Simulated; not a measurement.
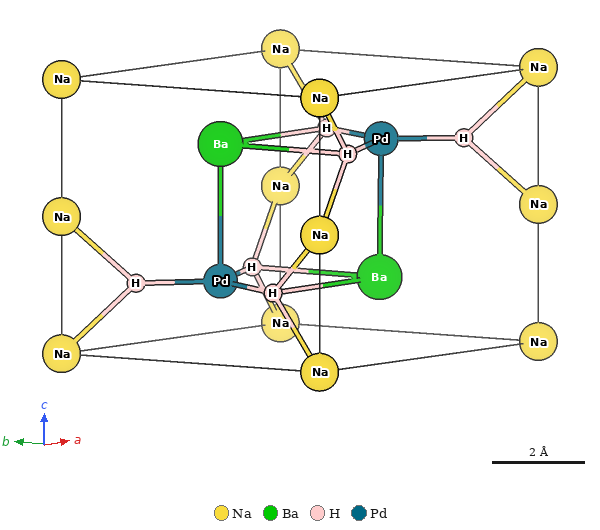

**Figure 1.** The structure (ball-and-stick view of the cell of the calculation, seen at an oblique angle).

Single-point calculation of BaNaPdH3

System: BaNaPdH3 (P1, 12 atoms in the cell).
Method: DFT PBE, scalar-relativistic, plane waves, PAW, no spin polarisation.

The structure derives from an entry of the Crystallography Open Database. Figures and captions count atoms from 1; the log counts them from 0 in places.

**Input**
```yaml
crystal:
  lattice:
    - [6.048, 0.0, 0.0]
    - [-3.024, 5.2377216421, 0.0]
    - [0.0, 0.0, 6.061]
  atoms:
    - { symbol: Na, position: [0.0, 0.0, 0.0] }
    - { symbol: Na, position: [0.0, 0.0, 0.5] }
    - { symbol: Ba, position: [0.6666666667, 0.3333333333, 0.25] }
    - { symbol: Ba, position: [0.3333333333, 0.6666666667, 0.75] }
    - { symbol: H, position: [0.15625, 0.3125, 0.25] }
    - { symbol: H, position: [0.84375, 0.15625, 0.75] }
    - { symbol: H, position: [0.6875, 0.84375, 0.25] }
    - { symbol: H, position: [0.84375, 0.6875, 0.75] }
    - { symbol: H, position: [0.15625, 0.84375, 0.25] }
    - { symbol: H, position: [0.3125, 0.15625, 0.75] }
    - { symbol: Pd, position: [0.3333333333, 0.6666666667, 0.25] }
    - { symbol: Pd, position: [0.6733925025, 0.3321589099, 0.7537110834] }
basis:
  ecutwfc: 420
  fft_grid_basis: typed
kpoints:
  mp_grid: { grid: [6, 6, 6] }
hamiltonian:
  xc: pbe
  pseudopotentials: { kind: paw }
scf:
  occupations: { method: gaussian, width: 0.05 }
output:
  forces: true
  stress: true
  eigenvalues: true
  bader: true
  write_density: true
  volumetric_format: npy
```

Run as:
```bash
dft run input.yaml --threads 4 --pin off --max-ram 8192MiB --backend cpu --events-out ev --progress --plain --runs-dir out
```

**Output**
```
Engine: dft, aarch64-unknown-linux-gnu
Pseudopotentials: kind: paw
Pseudopotential: Na, paw, valence charge 9, recommended cutoff 420 eV (normal), Na.paw
Pseudopotential: Ba, paw, valence charge 10, recommended cutoff 420 eV (normal), Ba.paw
Pseudopotential: H, paw, valence charge 1, recommended cutoff 420 eV (normal), H.paw
Pseudopotential: Pd, paw, valence charge 18, recommended cutoff 420 eV (normal), Pd.paw
Functional definition: PBE
  parameter kappa = 0.804
  parameter beta = 0.06672455060314922
  exchange = pbe_x(kappa = kappa, mu = beta*pi^2/3)
  correlation = pbe_c(beta = beta)
Crystal: 12 atoms, lattice volume = 191.999 Å³
Basis set: ecut = 420 eV, 3795 PW (Γ), exchange–correlation on 90×90×90 points (8 copies of the dense FFT grid, shifted against one another)
Bands: 52, of which v1, the nominal top of the filled ones, is band 40 counted from 1 (39 counted from 0)
Symmetry: 1 space group operations
Space group: P1 (ITA 1), of the structure as read, at distance tolerance 5.8e-5 Å
k-points: 112 of 216 (time reversal used)
Non-local potential: Na, projectors of the file, l = 0: 3, l = 1: 2, l = 2: 1
Non-local potential: Ba, projectors of the file, l = 0: 3, l = 1: 2, l = 2: 2, l = 3: 2
Non-local potential: H, projectors of the file, l = 0: 2, l = 1: 1
Non-local potential: Pd, projectors of the file, l = 0: 2, l = 1: 2, l = 2: 2, l = 3: 1
PAW form: soft (Blöchl's): semilocal exchange-correlation on the pseudo side does not see the compensation charge
PAW one-centre angular grid: Na, 110 points (default); XC on 64 Gauss nodes
PAW one-centre angular grid: Ba, 194 points (default); XC on 64 Gauss nodes
PAW one-centre angular grid: H, 110 points (default); XC on 64 Gauss nodes
PAW one-centre angular grid: Pd, 590 points (default); XC on 64 Gauss nodes
Initial density: superposition of atomic densities (neutral atoms: chi_scale 0, normalization atom), corrected by the library's trained network
Initial wavefunctions: pseudopotential atomic-orbital guess
Functional: x = pbe(κ = 0.804, μ = 0.2195149727645171), c = pbe(β = 0.06672455060314922)
SCF iter   1: F=—  HF=-28917.608486 eV  |F-HF|=—  |Δ(HF+E_count)|=         —  Δρ=2.87e-3  dr2=2.41e-2  ethr=1.77e-3  ⟨swp⟩=8.7  Hψ=27345  notcnv=0  defer=52
preconditioner: auto → Resta (q_TF=auto, 2.358 Å⁻¹)  ε∞=4.8  [insulator: Δε(μ)=1.581 eV  Ē_g=9.124 eV  σ=0.050 eV  W_gap=1.00  n_scr=40 (ndim 8)  ℏωp=17.8 eV  f_vac=0.000  D(μ)=0.00/eV (n_scr^D=0)  ε∞_Penn≈4.8]
SCF iter   2: F=—  HF=-28917.608076 eV  |F-HF|=—  |Δ(HF+E_count)|=   4.10e-4  Δρ=1.64e-3  dr2=1.13e-2  ethr=3.01e-5  ⟨swp⟩=2.0  Hψ=9343  notcnv=0  defer=227
SCF iter   3: F=—  HF=-28917.605696 eV  |F-HF|=—  |Δ(HF+E_count)|=   2.38e-3  Δρ=1.09e-3  dr2=2.94e-3  ethr=1.41e-5  ⟨swp⟩=2.1  Hψ=7714  notcnv=0  defer=40
automatic band count: iteration 3 solves 49 bands in place of 52: the levels show a gap, and the empty bands left out lie too high to hold charge; the band table lists the bands solved (type scf.n_extra_bands for more)
SCF iter   4: F=—  HF=-28917.605240 eV  |F-HF|=—  |Δ(HF+E_count)|=   4.55e-4  Δρ=4.26e-4  dr2=3.63e-4  ethr=3.68e-6  ⟨swp⟩=2.0  Hψ=6945  notcnv=0  defer=40
SCF iter   5: F=—  HF=-28917.605175 eV  |F-HF|=—  |Δ(HF+E_count)|=   6.54e-5  Δρ=7.39e-5  dr2=1.54e-5  ethr=4.54e-7  ⟨swp⟩=2.0  Hψ=8001  notcnv=0  defer=40
SCF iter   6: F=—  HF=-28917.605214 eV  |F-HF|=—  |Δ(HF+E_count)|=   3.93e-5  Δρ=2.84e-5  dr2=2.19e-6  ethr=1.93e-8  ⟨swp⟩=2.0  Hψ=9125  notcnv=0  defer=48
SCF iter   7: F=—  HF=-28917.605214 eV  |F-HF|=—  |Δ(HF+E_count)|=   3.95e-7  Δρ=9.05e-6  dr2=1.43e-7  ethr=2.73e-9  ⟨swp⟩=2.0  Hψ=8651  notcnv=0  defer=48
SCF iter   8: F=-28917.605214 eV  HF=-28917.605214 eV  |F-HF|=1.49e-8  |Δ(HF+E_count)|=   4.34e-8  Δρ=2.56e-6  dr2=2.30e-8  ethr=1.25e-10  ⟨swp⟩=10.6  Hψ=23547  notcnv=0
SCF 1 converged in 8 iterations: F = -28917.605214 eV  dr2 = 2.30e-8
  greatest PAW one-centre occupation: 0.999 electrons in one spin orbital (limit 2), on the Na atom at site 1 (counted from 0), in its partial waves of l = 0
```

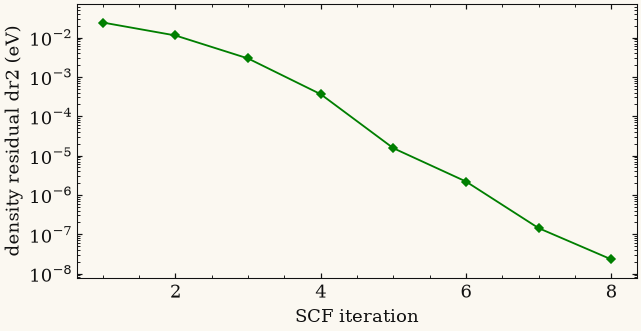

**Figure 2.** Convergence of the self-consistent field: density residual dr2 against the SCF iteration. The residual falls at every step.

```
SCF converged after 8 iterations
Free energy (F): -28917.605214 eV
Harris-Foulkes:  -28917.605214 eV  (|F-HF|=1.49e-8)
Internal energy: -28917.605214 eV  (E = F + TS)
E sigma→0 (E₀):  -28917.605214 eV
Fermi energy:    8.055730 eV
--- Per-component energies (eV) ---
  E_band       = -1169.490768
  E_kinetic    = 1689.072081
  E_local      = -9343.291409  (includes V_loc(G=0)·N_el)
  E_nonlocal   = 786.980021
  E_hartree    = 3689.764477
  E_xc         = -806.660935
  E_vxc        = -865.999437  (∫ρ·V_xc dr)
  E_paw        = -18482.532060  (= ΣΔE_a)
  E_vpaw       = -815.785914  (= ΣTr[D̂ρ^β])
  E_aug_tail   = -0.006683  (compensation charges beyond the density's cutoff)
  E_ewald      = -6450.930706
  E_smearing   = -0.000000  (= −TS)
  E_closure    = -0.000000  (closes the sum)
  Σ components = -28917.605214   (vs F -28917.605214, Δ=0.00e0)
--- Forces (eV/Å), atoms counted from 1 ---
  atom   1  Na    -0.00123158     0.00053515    -0.00026462
  atom   2  Na    -0.00096849     0.00049470     0.00028801
  atom   3  Ba     0.00417467    -0.00101385     0.01963601
  atom   4  Ba     0.02902418    -0.00263492     0.00368822
  atom   5  H      0.00259793     0.88492145     0.00331428
  atom   6  H     -0.68081108     0.38645778     0.01183456
  atom   7  H     -0.76616114    -0.44422620     0.00331598
  atom   8  H     -0.01088722    -0.89795760     0.01232193
  atom   9  H      0.76582342    -0.44103755     0.00329357
  atom  10  H      0.81540911     0.47720633     0.01233535
  atom  11  Pd     0.00440100    -0.00064784     0.00822601
  atom  12  Pd    -0.16136402     0.03790155    -0.07799949
  max |Σ_I F_I| component: 1.02e-5 eV/Å
--- Stress (GPa, compression-positive) ---
       -1.895030      -0.028568      -0.001568
       -0.028568      -1.921306       0.000450
       -0.001568       0.000450       1.557807
  P = ⅓ Tr σ = -0.7528 GPa (-7.528 kbar)
--- Band table (eV; the first three rows and the last of 112) ---
  k-point 0: bands = ["-76.2408", "-76.2392", "-44.3113", "-44.2960", "-42.0928", "-42.0915", "-41.9615", "-41.9442", "-41.9436", "-41.9303", "-20.0165", "-19.9880", "-16.3171", "-16.2443", "-16.2442", "-16.2203", "-16.2203", "-16.1673", "-5.4669", "-5.2954", "-5.2940", "-5.2472", "-5.1702", "-5.1688", "1.5296", "2.7897", "3.4822", "3.5081", "3.9128", "3.9380", "4.8295", "5.0065", "5.0133", "5.1150", "5.3779", "5.4096", "6.5947", "6.6081", "6.7571", "6.7712", "9.1298", "9.5351", "10.2566", "10.8738", "10.9075", "11.4516", "11.4860", "12.7193", "12.7585"]
  k-point 1: bands = ["-76.2408", "-76.2392", "-44.3108", "-44.2965", "-42.0928", "-42.0915", "-41.9615", "-41.9442", "-41.9436", "-41.9303", "-20.0136", "-19.9888", "-16.3072", "-16.2431", "-16.2430", "-16.2215", "-16.2215", "-16.1774", "-5.4805", "-5.2924", "-5.2878", "-5.2865", "-5.1795", "-5.1781", "1.6212", "2.7119", "3.5008", "3.5262", "3.8733", "3.8984", "5.0235", "5.0692", "5.0746", "5.3109", "5.3982", "5.4270", "6.5715", "6.5854", "6.7246", "6.7406", "9.2120", "9.2337", "10.5968", "10.8722", "10.8963", "11.5411", "11.5694", "12.4360", "12.5141"]
  k-point 2: bands = ["-76.2408", "-76.2392", "-44.3098", "-44.2975", "-42.0928", "-42.0915", "-41.9615", "-41.9442", "-41.9436", "-41.9303", "-20.0063", "-19.9920", "-16.2803", "-16.2401", "-16.2400", "-16.2246", "-16.2245", "-16.2048", "-5.4971", "-5.3907", "-5.2667", "-5.2653", "-5.2041", "-5.2027", "1.8614", "2.4890", "3.5591", "3.5837", "3.7745", "3.7994", "5.2181", "5.2194", "5.4175", "5.4384", "5.5070", "5.7531", "6.5368", "6.5535", "6.6426", "6.6622", "8.9427", "9.4697", "10.7334", "10.7739", "10.9390", "10.9437", "11.4903", "11.5101", "12.4518"]
  k-point 111: bands = ["-76.2408", "-76.2392", "-44.3092", "-44.2981", "-42.0928", "-42.0916", "-41.9615", "-41.9442", "-41.9436", "-41.9303", "-19.9976", "-19.9969", "-16.2480", "-16.2380", "-16.2378", "-16.2376", "-16.2267", "-16.2264", "-5.5282", "-5.5275", "-5.2445", "-5.2429", "-5.2245", "-5.2240", "2.9780", "2.9913", "3.1373", "3.1533", "3.7701", "3.7987", "5.3455", "5.3552", "5.3621", "5.3725", "5.8920", "5.9067", "6.0846", "6.0917", "6.8217", "6.8437", "8.8679", "8.8772", "10.2327", "10.2411", "10.5077", "10.5584", "11.5531", "11.5817", "11.7046"]
--- Bader charges: 12 sites ---
  site symbol  charge [e]  shift [e]
     0     Na      0.7944     0.0002
     1     Na      0.7943     0.0002
     2     Ba      1.2849     0.0000
     3     Ba      1.2850     0.0000
     4      H     -0.5208     0.0012
     5      H     -0.5075     0.0012
     6      H     -0.5208     0.0012
     7      H     -0.5230     0.0012
     8      H     -0.5210     0.0012
     9      H     -0.5318     0.0011
    10     Pd     -0.5168     0.0035
    11     Pd     -0.5169     0.0034
  estimated error of the sums over rays = 3.5e-4 e
```

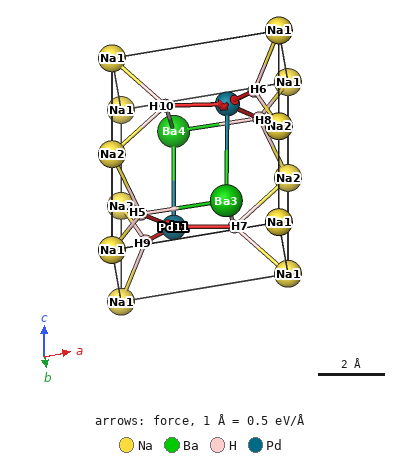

**Figure 3.** Forces on the atoms as red arrows (ball-and-stick view of the cell of the calculation, seen at an oblique angle; atoms are numbered from 1 in the order of the input); the smallest are left out. The largest act on H10 (0.94 eV/Å); H8 (0.90 eV/Å); H5, H7, H9 (0.89 eV/Å); H6 (0.78 eV/Å). The geometry is not a stationary point of this energy.

**Results in brief**

| quantity | value |
| --- | --- |
| outcome | converged |
| space group (tolerance 0.01 Å) | P1 (1) |
| electrons treated | 80 |
| free energy | −28917.6052 eV |
| Fermi energy | 8.056 eV |
| gap on the k-point mesh | 1.60 eV |
| pressure | −0.75 GPa |
| largest force (length of the vector) | 0.945 eV/Å |
| hardware | 4 threads of Arm Neoverse N1, 98 GiB of memory available, shared host |
| wall time | 79 s (CPU time 5.2 min) |
| peak memory | 1 GiB |
